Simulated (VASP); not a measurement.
# How the atoms of SnO₂ vibrate

Cassiterite (SnO₂), tetragonal, space group P4₂/mnm (No. 136), with a = 4.748 Å and c = 3.208 Å. The arrows show how the atoms move in two of the vibrations at the zone centre; half a period later all arrows turn round. Modes computed with PBEsol+D3(BJ) in VASP (6 × 6 × 6 k-points), at the computed lattice constants.

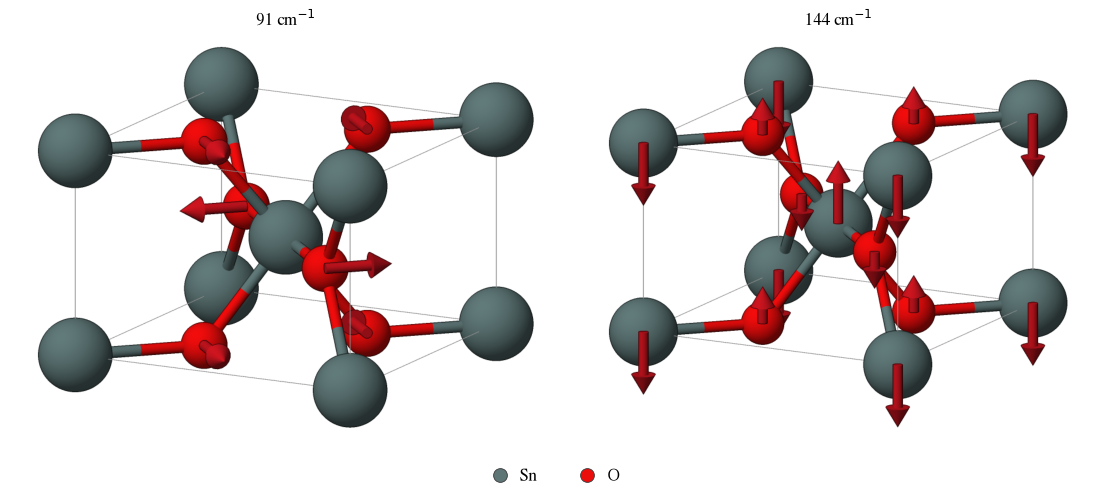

The mode at 91 cm⁻¹: only O atoms move. The mode at 144 cm⁻¹: Sn has 91 % of the kinetic energy.

The run (VASP, finite displacements, PBEsol+D3(BJ), SnO2, 6 atoms, k-mesh 6×6×6, cutoff 520 eV) took 94 s on 8 MPI ranks of Intel Xeon Platinum 8259CL at 2.50GHz (Skylake/Cascade Lake), shared host.
